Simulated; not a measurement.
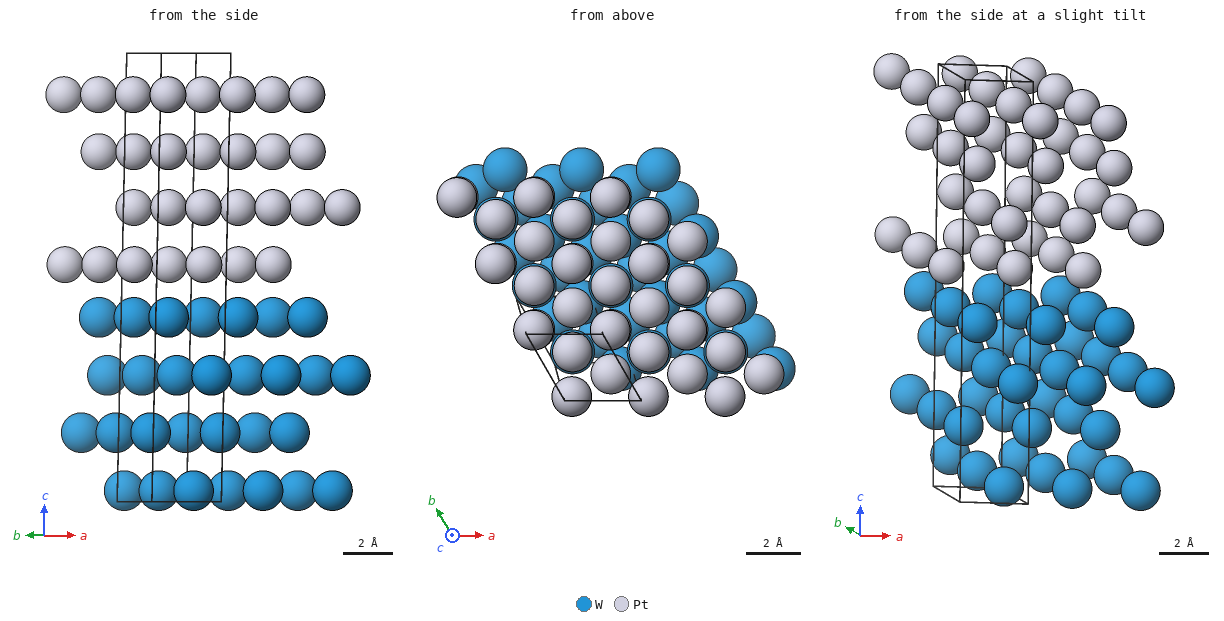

A spheres-only picture of a periodic stack of two materials, seen from the side, from above and from the side at a slight tilt; the box is the simulation cell in a reduced setting, and 3×3 cells are drawn in the plane (a layer on the cell's face shows at both ends).

Q: What are the two materials, and along which planes are they stacked?

A: W (1 1 1) (Fm-3m, 4 atoms) and Pt (1 1 1) (Fm-3m, 4 atoms).

Q: Give the in-plane cell and the period of the stack.

A: The in-plane vectors are 2.85 and 2.85 Å long, those of W, to which Pt is strained; the stack repeats after 18.4 Å.

The atoms and the stacking vector were relaxed with DFT PBE, scalar-relativistic, plane waves, PAW, the in-plane cell held. The two parents, named as they started, are listed structures, not always the stable forms, and thin layers can change their stacking on relaxation.

Run time: the PBE cell relaxation behind this (8 atoms in its input) took 11 min on one thread of Arm Neoverse V1, with a peak memory of 0.81 GiB. The host was shared, so the time is rough. The program was a development build.
